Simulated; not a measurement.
# Band extrema and thermoelectric coefficients of TiO2

Aim: where do the bands of TiO2 have their extrema, how heavy are electrons and holes, and what Seebeck coefficient follows?

Program: an electronic-structure code. Level of theory: DFT PBEsol, scalar-relativistic, plane waves, PAW; PAW set soft_1. Results are calculated unless marked as measured.

### Step 1. Starting point

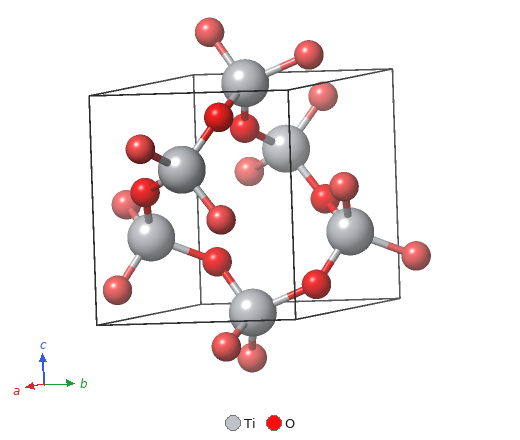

The starting structure, seen slightly off an axis (titanium light grey, oxygen red). Some periodic images of atoms are drawn too.

Coordinates:

```cif
data_structure
_symmetry_space_group_name_H-M 'P 1'
_symmetry_Int_Tables_number 1
_cell_length_a 5.2910
_cell_length_b 5.2910
_cell_length_c 6.1330
_cell_angle_alpha 90.000
_cell_angle_beta 90.000
_cell_angle_gamma 120.000
_cell_volume 148.69
loop_
_atom_site_label
_atom_site_type_symbol
_atom_site_fract_x
_atom_site_fract_y
_atom_site_fract_z
_atom_site_occupancy
Ti1 Ti 0.45300 0.00000 0.33333 1
Ti2 Ti 0.00000 0.45300 0.66667 1
Ti3 Ti 0.54700 0.54700 0.00000 1
O4 O 0.40800 0.30300 0.21500 1
O5 O 0.69700 0.10500 0.54833 1
O6 O 0.89500 0.59200 0.88167 1
O7 O 0.30300 0.40800 0.78500 1
O8 O 0.10500 0.69700 0.45167 1
O9 O 0.59200 0.89500 0.11833 1
```

### Step 2. A first look on a coarse mesh

A coarse mesh with broad smearing shows cheaply whether there is a gap and how far the cell is from rest. The later settings follow from it.

File input.yaml:

```yaml
crystal:
  lattice:
    - [5.291, 0.0, 0.0]
    - [-2.6455, 4.5821404114, 0.0]
    - [0.0, 0.0, 6.133]
  atoms:
    - { symbol: Ti, position: [0.453, 0.0, 0.3333333333] }
    - { symbol: Ti, position: [0.0, 0.453, 0.6666666667] }
    - { symbol: Ti, position: [0.547, 0.547, 0.0] }
    - { symbol: O, position: [0.408, 0.303, 0.215] }
    - { symbol: O, position: [0.697, 0.105, 0.5483333333] }
    - { symbol: O, position: [0.895, 0.592, 0.8816666667] }
    - { symbol: O, position: [0.303, 0.408, 0.785] }
    - { symbol: O, position: [0.105, 0.697, 0.4516666667] }
    - { symbol: O, position: [0.592, 0.895, 0.1183333333] }
kpoints:
  mp_grid: { grid: [6, 6, 4] }
hamiltonian:
  xc: pbesol
  pseudopotentials: { kind: paw, paw: { folder: soft_1 }, xc_functional: pbe }
scf:
  occupations: { method: gaussian, width: 0.1 }
output:
  forces: true
  stress: true
  eigenvalues: true
basis:
  ecutwfc: 600.0
```

Launch:

```sh
$ dft run input.yaml --threads 8 --pin off --max-ram 16384MiB --backend cpu --events-out ev --progress --plain --runs-dir out
```

Numbers of over 12 decimals in the logs are rounded to 6 here.

Output:

```text
Engine: dft, aarch64-unknown-linux-gnu
Pseudopotentials: kind: paw
Pseudopotential: Ti, paw, valence charge 12, recommended cutoff 420 eV (normal), soft_1/Ti.paw
Pseudopotential: O, paw, valence charge 6, recommended cutoff 420 eV (normal), soft_1/O.paw
Functional definition: PBEsol
  exchange = pbesol_x
  correlation = pbesol_c
Crystal: 9 atoms, lattice volume = 148.689 Å³
Basis set: ecut = 600 eV, 4933 PW (Γ), exchange–correlation on 90×90×100 points (8 copies of the dense FFT grid, shifted against one another)
Bands: 45, of which v1, the nominal top of the filled ones, is band 36 counted from 1 (35 counted from 0)
Symmetry: 6 space group operations
Space group: P3121 (ITA 152), of the structure as read, at distance tolerance 5.3e-5 Å
k-points: 24 of 144 (time reversal used)
Non-local potential: Ti, projectors of the file, l = 0: 3, l = 1: 2, l = 2: 3, l = 3: 1
Non-local potential: O, projectors of the file, l = 0: 2, l = 1: 2, l = 2: 1
PAW form: soft (Blöchl's): semilocal exchange-correlation on the pseudo side does not see the compensation charge
PAW frozen core: Ti, regenerated for the run's functional, and the local potential with it (the file was generated under x = pbe(κ = 0.804, μ = 0.219515), c = pbe(β = 0.066725))
PAW frozen core: O, regenerated for the run's functional, and the local potential with it (the file was generated under x = pbe(κ = 0.804, μ = 0.219515), c = pbe(β = 0.066725))
PAW one-centre angular grid: Ti, 590 points (default); XC on 64 Gauss nodes
PAW one-centre angular grid: O, 110 points (default); XC on 64 Gauss nodes
Initial density: superposition of atomic densities (chi_scale 0.1, normalization cell, long waves kept (reshape's long-wave potential 0.01 eV rms))
Initial wavefunctions: pseudopotential atomic-orbital guess
Functional: x = pbesol(κ = 0.804, μ = 0.123457), c = pbesol(β = 0.046)
SCF iter   1: F=—  HF=-10799.905272 eV  |F-HF|=—  |Δ(HF+E_count)|=         —  Δρ=5.63e-2  dr2=6.56e0  ethr=3.10e-3  ⟨swp⟩=5.4  Hψ=3702  notcnv=0
preconditioner: auto → Resta (q_TF=auto, 2.418 Å⁻¹)  ε∞=5.6  [insulator: Δε(μ)=3.166 eV  Ē_g=9.835 eV  σ=0.100 eV  W_gap=1.00  n_scr=28 (ndim 8)  ℏωp=21.1 eV  f_vac=0.064  D(μ)=0.00/eV (n_scr^D=0)  ε∞_Penn≈5.6]
SCF iter   2: F=—  HF=-10798.393679 eV  |F-HF|=—  |Δ(HF+E_count)|=    1.51e0  Δρ=3.05e-2  dr2=2.02e0  ethr=3.10e-3  ⟨swp⟩=3.1  Hψ=1975  notcnv=0  defer=77
SCF iter   3: F=—  HF=-10798.009960 eV  |F-HF|=—  |Δ(HF+E_count)|=   3.84e-1  Δρ=2.28e-2  dr2=7.44e-1  ethr=2.81e-3  ⟨swp⟩=2.9  Hψ=1770  notcnv=0  defer=53
automatic band count: iteration 3 solves 44 bands in place of 45: the levels show a gap, and the empty bands left out lie too high to hold charge; the band table lists the bands solved (type scf.n_extra_bands for more)
SCF iter   4: F=—  HF=-10797.927941 eV  |F-HF|=—  |Δ(HF+E_count)|=   8.20e-2  Δρ=9.32e-3  dr2=1.57e-1  ethr=1.03e-3  ⟨swp⟩=2.9  Hψ=1646  notcnv=0  defer=53
SCF iter   5: F=—  HF=-10797.933939 eV  |F-HF|=—  |Δ(HF+E_count)|=   6.00e-3  Δρ=2.88e-3  dr2=1.68e-2  ethr=2.18e-4  ⟨swp⟩=2.6  Hψ=1651  notcnv=0  defer=59
SCF iter   6: F=—  HF=-10797.949559 eV  |F-HF|=—  |Δ(HF+E_count)|=   1.56e-2  Δρ=5.73e-4  dr2=8.16e-4  ethr=2.33e-5  ⟨swp⟩=2.0  Hψ=1435  notcnv=0  defer=35
automatic band count: iteration 6 solves 43 bands in place of 44: the levels show a gap, and the empty bands left out lie too high to hold charge; the band table lists the bands solved (type scf.n_extra_bands for more)
SCF iter   7: F=—  HF=-10797.951318 eV  |F-HF|=—  |Δ(HF+E_count)|=   1.76e-3  Δρ=1.06e-4  dr2=2.99e-5  ethr=1.13e-6  ⟨swp⟩=2.0  Hψ=1573  notcnv=0  defer=35
SCF iter   8: F=—  HF=-10797.951179 eV  |F-HF|=—  |Δ(HF+E_count)|=   1.38e-4  Δρ=4.37e-5  dr2=3.34e-6  ethr=4.15e-8  ⟨swp⟩=2.0  Hψ=1555  notcnv=0  defer=35
SCF iter   9: F=—  HF=-10797.951181 eV  |F-HF|=—  |Δ(HF+E_count)|=   1.74e-6  Δρ=7.25e-6  dr2=1.44e-7  ethr=4.64e-9  ⟨swp⟩=2.1  Hψ=1458  notcnv=0  defer=35
SCF iter  10: F=-10797.951181 eV  HF=-10797.951181 eV  |F-HF|=1.86e-8  |Δ(HF+E_count)|=   1.66e-7  Δρ=3.57e-6  dr2=2.09e-8  ethr=1.39e-10  ⟨swp⟩=11.2  Hψ=4304  notcnv=0
SCF 1 converged in 10 iterations: F = -10797.951181 eV  dr2 = 2.09e-8
  greatest PAW one-centre occupation: 0.998 electrons in one spin orbital (limit 2), on the Ti atom at site 0 (counted from 0), in its partial waves of l = 0
SCF converged after 10 iterations
Free energy (F): -10797.951181 eV
Harris-Foulkes:  -10797.951181 eV  (|F-HF|=1.86e-8)
Internal energy: -10797.951181 eV  (E = F + TS)
E sigma→0 (E₀):  -10797.951181 eV
Fermi energy:    4.102002 eV
--- Per-component energies (eV) ---
  E_band       = -982.452119
  E_kinetic    = 1848.694226
  E_local      = -7395.425101  (includes V_loc(G=0)·N_el)
  E_nonlocal   = 497.974866
  E_hartree    = 2910.234250
  E_xc         = -768.233765
  E_vxc        = -976.530589  (∫ρ·V_xc dr)
  E_paw        = -3991.470929  (= ΣΔE_a)
  E_vpaw       = -777.635514  (= ΣTr[D̂ρ^β])
  E_aug_tail   = 0.001111  (compensation charges beyond the density's cutoff)
  E_ewald      = -3900.355720
  E_core_change = 0.629881  (= ΣΔE_core)
  E_smearing   = -0.000000  (= −TS)
  E_closure    = 0.000000  (closes the sum)
  Σ components = -10797.951181   (vs F -10797.951181, Δ=0.00e0)
--- Forces (eV/Å), atoms counted from 1 ---
  atom   1  Ti    -2.09133420     0.00000000    -0.00000000
  atom   2  Ti     1.04566710    -1.81114855     0.00000000
  atom   3  Ti     1.04566710     1.81114855     0.00000000
  atom   4  O      0.39563213    -1.27627927     1.31216438
  atom   5  O      0.90747420     0.98076711     1.31216438
  atom   6  O     -1.30310634     0.29551216     1.31216438
  atom   7  O     -1.30310634    -0.29551216    -1.31216438
  atom   8  O      0.39563213     1.27627927    -1.31216438
  atom   9  O      0.90747420    -0.98076711    -1.31216438
  max |Σ_I F_I| component: 4.44e-16 eV/Å
--- Stress (GPa, compression-positive) ---
        1.796890       0.000000       0.000000
       -0.000000       1.796890       0.000000
        0.000000      -0.000000       6.488383
  P = ⅓ Tr σ = 3.3607 GPa (33.607 kbar)
--- Band table (eV; the first three rows and the last of 24) ---
  k-point 0: bands = [... 32 lower, 1.4926, 1.9168, 1.9366, 1.9366, 5.9957, 6.5300, 6.5300, 6.9751, ... 3 higher]
  k-point 1: bands = [... 32 lower, 1.5212, 1.9866, 1.9951, 2.0612, 6.1636, 6.2015, 6.6874, 6.8042, ... 3 higher]
  k-point 2: bands = [... 32 lower, 1.5031, 2.0470, 2.0470, 2.1659, 6.0455, 6.5082, 6.5082, 6.7135, ... 3 higher]
  k-point 23: bands = [... 32 lower, 1.3634, 1.7906, 1.7906, 1.9338, 6.7105, 6.7105, 6.8131, 7.0708, ... 3 higher]
```

The job ended after 3.8 s (8 threads of Arm Neoverse V1, shared host; peak memory 0.83 GiB; 28 s of CPU time).

Numbers from this step:

```
free energy                         : -10797.9512 eV
pressure                            : 3.361 GPa
energy per atom                     : -1199.7724 eV
volume per atom                     : 16.52 Å³/atom
VBM k                               : 0, -0.5, 0
CBM k                               : 0, 0, 0
gap on the ground-state mesh        : 3.790 eV
direct gap on the ground-state mesh : 3.880 eV
```

Force by atom:

```
atom  x (eV/Å)  y (eV/Å)  z (eV/Å)  size
 Ti1     -2.09      0.00      0.00  2.09
 Ti2      1.05     -1.81      0.00  2.09
 Ti3      1.05      1.81      0.00  2.09
  O4      0.40     -1.28      1.31  1.87
  O5      0.91      0.98      1.31  1.87
  O6     -1.30      0.30      1.31  1.87
  O7     -1.30     -0.30     -1.31  1.87
  O8      0.40      1.28     -1.31  1.87
  O9      0.91     -0.98     -1.31  1.87
```

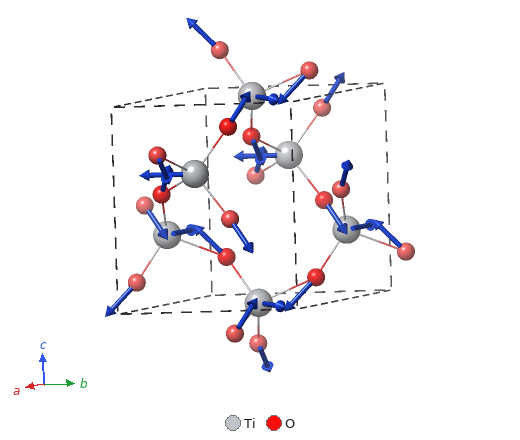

Force as arrows, the longest 2.09 eV/Å. Some periodic images of atoms are drawn too.

The cell starts compressed (3.4 GPa), and the mesh shows a gap of 3.79 eV.

### Step 3. Rough relaxation

The start is far from rest, so a rough relaxation on the coarse mesh comes first.

Edit input.yaml of step 2 so:

```diff
@@ -28 +28,6 @@
   ecutwfc: 600.0
+relax:
+  adjacent_minimum: "off"
+  f_tol: 0.05
+  max_steps: 80
+  cell: { stress_tol: 0.5 }
```

Output:

```text
[...]
Crystal: 9 atoms, lattice volume = 148.689 Å³
Basis set: ecut = 600 eV, 4933 PW (Γ), exchange–correlation on 90×90×100 points (8 copies of the dense FFT grid, shifted against one another)
Bands: 45, of which v1, the nominal top of the filled ones, is band 36 counted from 1 (35 counted from 0)
Symmetry: 6 space group operations
[...]
k-points: 24 of 144 (time reversal used)
[...]
SCF iter   1: F=—  HF=-10799.905272 eV  |F-HF|=—  |Δ(HF+E_count)|=         —  Δρ=5.63e-2  dr2=6.56e0  ethr=3.10e-3  ⟨swp⟩=5.4  Hψ=3702  notcnv=0
[...]
SCF iter  10: F=-10797.951181 eV  HF=-10797.951181 eV  |F-HF|=2.60e-8  |Δ(HF+E_count)|=   1.66e-7  Δρ=3.52e-6  dr2=2.13e-8  ethr=1.39e-10  ⟨swp⟩=11.8  Hψ=4562  notcnv=0
SCF 1 converged in 10 iterations: F = -10797.951181 eV  dr2 = 2.13e-8
[...]
relax step   1: F+E_penalty+E_count = -10797.95118113 eV  Δ(F+E_penalty+E_count) = +0.000e0 eV  max|allowed force component| = 2.091e0 eV/Å  Δτ_max = 0.0000 Å  P = +3.361 GPa  Ω = 148.689 Å³  (10 SCF iters, dr2 threshold 1.00e-7 eV, accepted)
Crystal: 9 atoms, lattice volume = 152.714 Å³
Basis set: ecut = 600 eV, 5077 PW (Γ), exchange–correlation on 90×90×100 points (8 copies of the dense FFT grid, shifted against one another)
[...]
iter 1 solved again at ethr=6.24e-5 eV; its pass at ethr=3.10e-3 eV (dr2=4.49e-2 eV) is discarded
[...]
SCF iter   7: F=-10798.260055 eV  HF=-10798.260055 eV  |F-HF|=2.46e-7  |Δ(HF+E_count)|=   4.13e-6  Δρ=1.12e-5  dr2=2.95e-7  ethr=1.25e-9  ⟨swp⟩=4.0  Hψ=4468  notcnv=0
SCF 2 converged in 7 iterations: F = -10798.260055 eV  dr2 = 2.95e-7
[...]
relax step   2: F+E_penalty+E_count = -10798.26005542 eV  Δ(F+E_penalty+E_count) = -3.089e-1 eV  max|allowed force component| = 1.452e0 eV/Å  Δτ_max = 0.0584 Å  P = +1.021 GPa  Ω = 152.714 Å³  energy of the carried Pulay correction = -3.541e-4 eV  (7 SCF iters, dr2 threshold 9.00e-7 eV, accepted)
Crystal: 9 atoms, lattice volume = 163.340 Å³
Basis set: ecut = 600 eV, 5495 PW (Γ), exchange–correlation on 90×90×100 points (8 copies of the dense FFT grid, shifted against one another)
[...]
SCF iter   8: F=-10798.510798 eV  HF=-10798.510798 eV  |F-HF|=2.94e-7  |Δ(HF+E_count)|=   2.98e-6  Δρ=8.09e-6  dr2=1.90e-7  ethr=1.25e-9  ⟨swp⟩=6.4  Hψ=4304  notcnv=0
SCF 3 converged in 8 iterations: F = -10798.510798 eV  dr2 = 1.90e-7
relax step   3: F+E_penalty+E_count = -10798.51079840 eV  Δ(F+E_penalty+E_count) = -2.507e-1 eV  max|allowed force component| = 2.103e-1 eV/Å  Δτ_max = 0.2000 Å  P = +1.971 GPa  Ω = 163.340 Å³  energy of the carried Pulay correction = -1.245e-3 eV  (8 SCF iters, dr2 threshold 9.00e-7 eV, accepted)
[...]
relax step   4: F+E_penalty+E_count = -10798.53200457 eV  Δ(F+E_penalty+E_count) = -2.121e-2 eV  max|allowed force component| = 1.001e-1 eV/Å  Δτ_max = 0.0907 Å  P = -1.266 GPa  Ω = 172.119 Å³  energy of the carried Pulay correction = -1.937e-3 eV  (7 SCF iters, dr2 threshold 9.00e-7 eV, accepted)
[...]
relax step   5: F+E_penalty+E_count = -10798.53924558 eV  Δ(F+E_penalty+E_count) = -7.241e-3 eV  max|allowed force component| = 7.582e-2 eV/Å  Δτ_max = 0.0428 Å  P = -0.059 GPa  Ω = 167.882 Å³  energy of the carried Pulay correction = -1.608e-3 eV  (6 SCF iters, dr2 threshold 9.00e-7 eV, accepted)
[...]
relax step   6: F+E_penalty+E_count = -10798.54457515 eV  Δ(F+E_penalty+E_count) = -5.330e-3 eV  max|allowed force component| = 2.318e-3 eV/Å  Δτ_max = 0.0796 Å  P = +0.099 GPa  Ω = 171.148 Å³  energy of the carried Pulay correction = -1.862e-3 eV  (7 SCF iters, dr2 threshold 3.59e-7 eV, accepted)
[...]
relax step   7: F+E_penalty+E_count = -10798.54471499 eV  Δ(F+E_penalty+E_count) = -1.398e-4 eV  max|allowed force component| = 3.808e-2 eV/Å  Δτ_max = 0.0783 Å  P = -0.616 GPa  Ω = 174.980 Å³  energy of the carried Pulay correction = -2.154e-3 eV  (9 SCF iters, accepted)
[...]
relax step   8: F+E_penalty+E_count = -10798.54609718 eV  Δ(F+E_penalty+E_count) = -1.382e-3 eV  max|allowed force component| = 1.945e-2 eV/Å  Δτ_max = 0.0261 Å  P = -0.058 GPa  Ω = 173.346 Å³  energy of the carried Pulay correction = -2.031e-3 eV  (6 SCF iters, dr2 threshold 9.00e-7 eV, accepted)
Basis set: ecut = 600 eV, 5749 PW (Γ), exchange–correlation on 96×96×100 points (8 copies of the dense FFT grid, shifted against one another)
[...]
SCF iter   5: F=-10798.548583 eV  HF=-10798.548583 eV  |F-HF|=3.34e-9  |Δ(HF+E_count)|=   1.51e-7  Δρ=8.21e-7  dr2=1.11e-9  ethr=1.25e-11  ⟨swp⟩=5.3  Hψ=3709  notcnv=0
SCF 9 converged in 5 iterations: F = -10798.548583 eV  dr2 = 1.11e-9
[...]
relax step   9: F+E_penalty+E_count = -10798.54858255 eV  Δ(F+E_penalty+E_count) = -2.485e-3 eV  max|allowed force component| = 1.946e-2 eV/Å  Δτ_max = 0.0000 Å  P = -0.059 GPa  Ω = 173.346 Å³  stress off target by 7.00e-2 GPa  SCF on the basis re-selected at this cell (its energy is not comparable with the rows above)  (5 SCF iters)
basis re-selected at this cell: Δ(F+E_penalty+E_count) = -2.485e-3 eV, ΔP = -0.001 GPa vs the last step (what re-selecting the basis moved, of the pressure what is left beyond the Pulay correction that the steps carried, after the strain that the cell walked since its last selection, with what the two solves' SCF thresholds leave and, on support functions, any second-order correction that the steps lacked; it is no measure of the basis error at this ecutwfc). The dense FFT grid was sized anew with the basis: this SCF ran on 48×48×50 points, the steps before it on 45×45×50, so part of this shift can come from that change (see relax.cell in the input reference). [rest of the remark cut]
SCF converged after 5 iterations
Free energy (F): -10798.548583 eV
[...]
Internal energy: -10798.548583 eV  (E = F + TS)
E sigma→0 (E₀):  -10798.548583 eV
Fermi energy:    2.627629 eV
[...]
--- Forces (eV/Å), atoms counted from 1 ---
  atom   1  Ti     0.01945766    -0.00000000     0.00000000
  atom   2  Ti    -0.00972883     0.01685083    -0.00000000
  atom   3  Ti    -0.00972883    -0.01685083     0.00000000
  atom   4  O      0.00040157     0.01087280    -0.01365126
  atom   5  O     -0.00961691    -0.00508863    -0.01365126
  atom   6  O      0.00921534    -0.00578417    -0.01365126
  atom   7  O      0.00921534     0.00578417     0.01365126
  atom   8  O      0.00040157    -0.01087280     0.01365126
  atom   9  O     -0.00961691     0.00508863     0.01365126
  max |Σ_I F_I| component: 8.67e-18 eV/Å
--- Stress (GPa, compression-positive) ---
       -0.053756       0.000000       0.000000
        0.000000      -0.053756       0.000000
        0.000000       0.000000      -0.069965
  P = ⅓ Tr σ = -0.0592 GPa (-0.592 kbar)
--- Band table (eV; the first three rows and the last of 24) ---
  k-point 0: bands = [... 32 lower, 0.0075, 0.5739, 0.5739, 0.6697, 4.3738, 5.0511, 5.0511, 5.6082, ... 5 higher]
  k-point 1: bands = [... 32 lower, 0.4059, 0.6093, 0.7755, 0.7773, 4.5220, 4.6310, 5.1297, 5.3797, ... 5 higher]
  k-point 2: bands = [... 32 lower, 0.3649, 0.8611, 0.8794, 0.8794, 4.4223, 4.8414, 4.8414, 5.2446, ... 5 higher]
  k-point 23: bands = [... 32 lower, 0.0919, 0.3129, 0.3129, 0.5139, 5.1820, 5.4013, 5.4013, 5.6715, ... 5 higher]
--- Relaxed structure (8 steps of the walk, 8 accepted, 1 SCFs on fresh bases) ---
  F+E_penalty+E_count = -10798.54858255 eV   max|allowed force component| = 1.946e-2 eV/Å   (the final SCF, on the basis selected at the relaxed cell)
  cell:  # Å, volume = 173.3455 Å³
    - [5.674649, 0.0, 5.835134964609058e-17]
    - [-2.837325, 4.914390, -2.917567482304529e-17]
    - [6.763727601216965e-17, 0, 6.215900]
  atoms:
    - { symbol: Ti, position: [0.484327, 0, 0.333333] }
    - { symbol: Ti, position: [7.532059380304667e-17, 0.484327, 0.666667] }
    - { symbol: Ti, position: [0.515673, 0.515673, -2.423780812329032e-18] }
    - { symbol: O, position: [0.423994, 0.241113, 0.189016] }
    - { symbol: O, position: [0.758887, 0.182880, 0.522350] }
    - { symbol: O, position: [0.817120, 0.576006, 0.855683] }
    - { symbol: O, position: [0.241113, 0.423994, 0.810984] }
    - { symbol: O, position: [0.182880, 0.758887, 0.477650] }
    - { symbol: O, position: [0.576006, 0.817120, 0.144317] }
```

Elapsed: 37 s, on 8 threads; peak memory 0.98 GiB.

Relaxation path:

```
step  energy less that of the first step (eV)  largest force component (eV/Å)  pressure (GPa)  volume (Å³)
   1                                   0.0000                          2.0913            3.36       148.69
   2                                  -0.3089                          1.4516            1.02       152.71
   3                                  -0.5596                          0.2103            1.97       163.34
   4                                  -0.5808                          0.1001           -1.27       172.12
   5                                  -0.5881                          0.0758           -0.06       167.88
   6                                  -0.5934                          0.0023            0.10       171.15
   7                                  -0.5935                          0.0381           -0.62       174.98
   8                                  -0.5949                          0.0195           -0.06       173.35
  9*                                  -0.5974                          0.0195           -0.06       173.35
```

Relaxation steps marked * repeat the geometry before them on a plane-wave basis chosen anew for their cell, so energy and pressure can jump there.

Forces are held to the 6 operations that the run works with; a distortion that breaks them can't arise in this run.

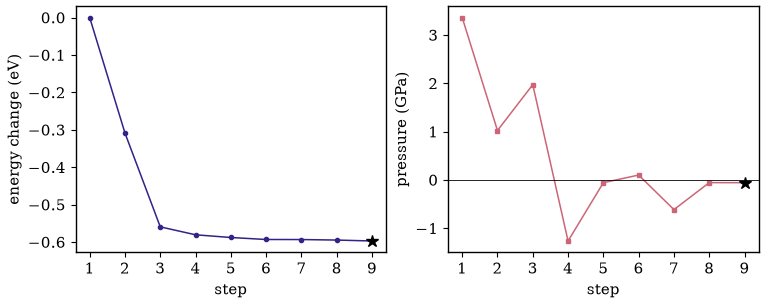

Energy and pressure along the relaxation. Stars mark steps on a basis chosen anew.

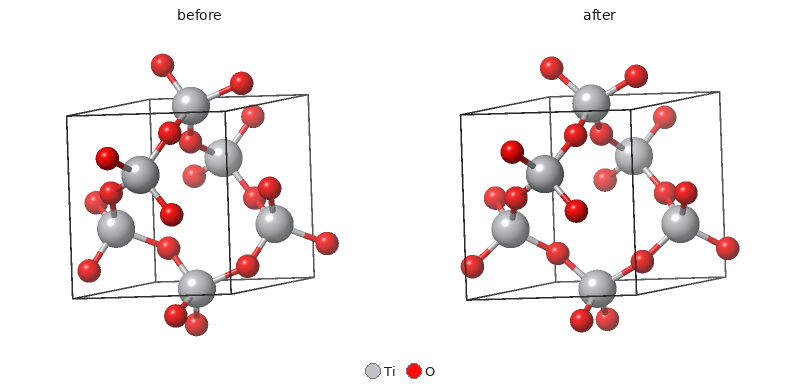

The structure before and after the relaxation, drawn at the same scale.

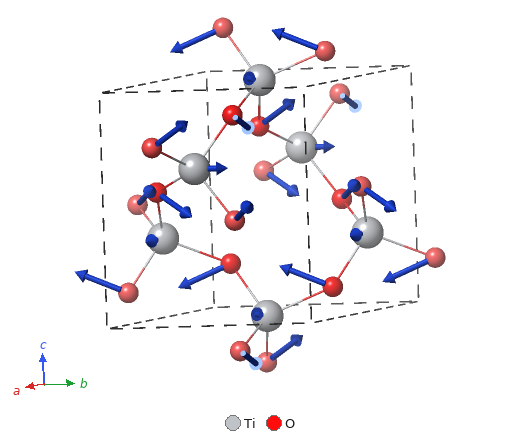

Displacements in the relaxation, exaggerated, measured against the changing cell; the longest in the cell stands for 0.44 Å. Some periodic images of atoms are drawn too.

```
conventional cell, symmetrised  before  after   change
                         a (Å)   5.291  5.675   +7.3 %
                         b (Å)   5.291  5.675   +7.3 %
                         c (Å)   6.133  6.216   +1.4 %
              volume (Å³/atom)   16.52  19.26  +16.6 %
```

The atoms that moved most (Å, as changes of fractional coordinates times the final cell):

```
atom      dx      dy      dz  length
  O6  -0.397  -0.079  -0.162   0.435
  O9   0.130  -0.383   0.162   0.435
  O7  -0.397   0.079   0.162   0.435
  O4   0.266  -0.304  -0.162   0.435
  O8   0.266   0.304   0.162   0.435
  O5   0.130   0.383  -0.162   0.435
 Ti2  -0.089   0.154   0.000   0.178
 Ti3  -0.089  -0.154   0.000   0.178
```

This step gave:

```yaml
free_energy: -10798.5486 eV
pressure: -0.05916 GPa
energy_per_atom: -1199.8387 eV
volume_per_atom: 19.26 Å³/atom
vbm_k: 0, 0, -0.5
gap_on_the_ground_state_mesh: 3.494 eV
direct_gap_on_the_ground_state_mesh: 3.543 eV
```

The relaxation ends with a largest force component of 0.019 eV/Å and a pressure of -0.06 GPa.

(Continued in part 2 of 3.)

[Launcher and loader lines and one remark on files are left out of these logs.]

[Logs are printed without paths, hosts, clocks, repeated set-up lines and the standing remarks that a program may print on its own settings, such as how far it seeks lower states.]

[Hosts, paths, dates, database ids (printed as entryN), source tags and the programs' standing remarks are cut or masked in the printed files.]
